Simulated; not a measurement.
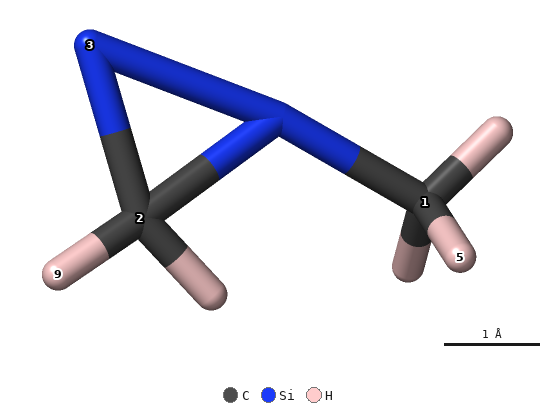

**Figure 1.** The input geometry (stick view, seen at a tilt; atoms are numbered from 1 in the order of the input). Bond lengths as drawn: C–H 1.09 to 1.11 Å, C–Si 1.85 to 1.90 Å and Si–Si 2.20 Å.

**Single-point calculation, with input and output: C$_{2}$H$_{5}$Si$_{2}$ (charge +1)**

The run: single-point calculation of C$_{2}$H$_{5}$Si$_{2}$, charge +1. Method and program: RKS B3LYP-D4/def2-TZVPP.

The geometry comes from this level: PBE0-D4/def2-TZVP.

Input file:
```yaml
crystal:
  periodic: [false, false, false]
  atoms:
    - {symbol: C, position_ang: [0.400571, 0.903086, -1.257817]}
    - {symbol: C, position_ang: [-0.482084, -0.989898, 1.106013]}
    - {symbol: Si, position_ang: [0.302406, -0.171552, 2.626204]}
    - {symbol: Si, position_ang: [0.441825, 0.535062, 0.551380]}
    - {symbol: H, position_ang: [0.855318, 0.082956, -1.821197]}
    - {symbol: H, position_ang: [-0.630683, 1.048561, -1.592412]}
    - {symbol: H, position_ang: [0.967610, 1.818435, -1.440610]}
    - {symbol: H, position_ang: [-0.689570, -1.045049, 0.014982]}
    - {symbol: H, position_ang: [-1.012766, -1.873592, 1.466045]}
basis:
  gaussian: {orbitals: def2-TZVPP}
total_charge: 1
hamiltonian: {xc: {name: B3LYP}, dispersion: d4}
```

Command:
```bash
dft run in.yaml --threads 2 --pin off --events-out ev --progress --plain --max-ram 4352MiB
```

Log:
```
Functional definition: B3LYP
  name "B3LYP"
  cite "Stephens, Devlin, Chabalowski & Frisch, J. Phys. Chem. 98, 11623 (1994) doi:10.1021/j100096a001"
  cite "Becke, Phys. Rev. A 38, 3098 (1988) doi:10.1103/PhysRevA.38.3098"
  cite "Lee, Yang & Parr, Phys. Rev. B 37, 785 (1988) doi:10.1103/PhysRevB.37.785"
  cite "Vosko, Wilk & Nusair, Can. J. Phys. 58, 1200 (1980) doi:10.1139/p80-159"
  parameter a0 = 0.2
  parameter ax = 0.72
  parameter ac = 0.81
  exchange = (1 - a0 - ax)*slater_x + ax*b88_x + a0*exact_x
  correlation = (1 - ac)*vwn_rpa_c + ac*lyp_c
1237 factors; their error is unknown
mean field evaluation 1: about -17877.7581 eV, gradient 1.0e2 eV
mean field evaluation 2: about -17815.8926 eV, gradient 1.6e2 eV
mean field evaluation 4: about -17902.2567 eV, gradient 1.9e1 eV
mean field evaluation 8: about -17903.4081 eV, gradient 2.4e-1 eV
mean field evaluation 16: about -17903.4210 eV, gradient 4.3e-4 eV
mean field -17903.42100815 eV, -657.9385866749 hartree, gradient 2.6e-5 eV, S^2 0.000000; 0 other end points of the search recorded, 0 dependent functions left out
reference -17903.42125721 eV, -657.9385958276 hartree; 22, 22 occupied and 194, 194 virtual orbitals, 1237 factors
Total energy: -17903.74428363 eV, -657.9504668296 hartree
```

Summary:

```tsv
quantity	value
outcome	converged
total energy	−17903.7443 eV
mean-field energy	−17903.4213 eV
dispersion energy	−0.3230 eV
SCF solution under orbital rotations	stable
hardware	2 threads of Intel Xeon, 11 GiB of memory available, shared host
wall time	3.4 s (CPU time 6.4 s)
peak memory	0.39 GiB
```
